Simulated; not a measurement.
**Run report: MoO2 (charge +1), single-point calculation**

The run: single-point calculation of MoO2, charge +1, multiplicity 2. Method and program: UKS B97M-V/def2-SVPD.

Some settings of this run were made unusual or wrong on purpose. The geometry comes from this level: r2SCAN-D4/def2-TZVP.

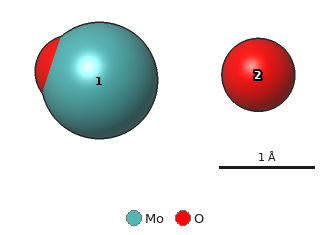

Fig. 1: The structure as given in the input (ball-and-stick view, seen on its broad side; atoms are numbered from 1 in the order of the input). Sticks mark near contacts. Bond lengths as drawn: Mo–O 0.31 Å.

## Outcome

```json
{"quantity": "outcome", "value": "converged"}
{"quantity": "total energy", "value": "−3541.8279 eV"}
{"quantity": "⟨S²⟩", "value": "1.313"}
{"quantity": "SCF solution under orbital rotations", "value": "stable"}
{"quantity": "hardware", "value": "4 threads of Arm Neoverse V1, 23 GiB of memory available, shared host"}
{"quantity": "wall time", "value": "51 s (CPU time 3.3 min)"}
{"quantity": "peak memory", "value": "0.34 GiB"}
```

## What went wrong

The input was spoiled on purpose: two atoms are placed far too close. The run converged all the same; its numbers are those of the faulty input and shouldn't be used. ⟨S²⟩ is 1.31 against 0.75 for a pure state: the solution is spin-contaminated.

## The input
```yaml
crystal:
  periodic: [false, false, false]
  atoms:
    - {symbol: Mo, position_ang: [0.265408, -0.521781, 0.355159]}
    - {symbol: O, position_ang: [-1.349147, -0.207250, 0.043683]}
    - {symbol: O, position_ang: [0.565408, -0.471781, 0.405159]}
basis:
  gaussian: {orbitals: def2-SVPD}
total_charge: 1
magnetization: {spin_polarized: true, initial_magnetization: 1}
hamiltonian: {xc: {name: B97M-V}}
```

Launched with:
```bash
dft run in.yaml --threads 4 --pin off --events-out ev --progress --plain --max-ram 3916MiB
```

## Output
```
Functional definition: B97M-V
  name "B97M-V"
  cite "Mardirossian & Head-Gordon, J. Chem. Phys. 142, 074111 (2015) doi:10.1063/1.4907719"
  cite "Becke, J. Chem. Phys. 107, 8554 (1997) doi:10.1063/1.475007"
  cite "Vydrov & Van Voorhis, J. Chem. Phys. 133, 244103 (2010) doi:10.1063/1.3521275"
  # Of w^i u^j: cxij and so on, Table III.
  parameter cx00 = 1.000
  parameter cx01 = 1.308
  parameter cx02 = 1.901
  parameter cx10 = 0.416
  parameter cx11 = 3.070
  parameter css00 = 1.000
  parameter css02 = -1.855
  parameter css10 = -5.668
  parameter css32 = -20.497
  parameter css42 = -20.364
  parameter cos00 = 1.000
  parameter cos01 = 1.573
  parameter cos03 = -6.298
  parameter cos10 = 2.535
  parameter cos32 = -6.427
  parameter b = 6.0
  parameter c = 0.01
  gx(w, u) = cx00 + cx01*u + cx02*u^2 + (cx10 + cx11*u)*w
  gss(w, u) = css00 + css02*u^2 + css10*w + (css32*w^3 + css42*w^4)*u^2
  gos(w, u) = cos00 + cos01*u + cos03*u^3 + cos10*w + cos32*w^3*u^2
  exchange = spin_sum(e_x_unif_s*gx(b97_w, b97_u_x))
  correlation = spin_sum(e_c_pw_mod_same_spin*gss(b97_w, b97_u_same))
      + integral(e_c_pw_mod_opposite_spin*gos(b97_w_opposite, b97_u_opposite)) + vv10(b, c)
676 factors; their error is unknown
mean field evaluation 1: about -3520.8854 eV, gradient 9.0e1 eV
mean field evaluation 2: about -3380.1858 eV, gradient 1.3e2 eV
mean field evaluation 4: about -3532.0016 eV, gradient 4.6e1 eV
mean field evaluation 8: about -3541.4505 eV, gradient 9.3e0 eV
mean field evaluation 16: about -3541.8279 eV, gradient 3.2e-2 eV
mean field evaluation 32: about -3275.4701 eV, gradient 2.6e2 eV
mean field evaluation 64: about -3539.7944 eV, gradient 1.9e1 eV
mean field evaluation 96: about -3541.7523 eV, gradient 1.9e0 eV
mean field evaluation 128: about -3541.5072 eV, gradient 4.5e0 eV
mean field evaluation 160: about -3541.2224 eV, gradient 2.8e0 eV
mean field evaluation 192: about -3541.6395 eV, gradient 1.8e0 eV
mean field -3541.82787898 eV, -130.1597738155 hartree, gradient 1.4e-5 eV, S^2 1.312945; 15 other end points of the search recorded, 0 dependent functions left out
reference -3541.82789384 eV, -130.1597743613 hartree; 15, 14 occupied and 65, 66 virtual orbitals, 676 factors
Total energy: -3541.82789384 eV, -130.1597743613 hartree
```
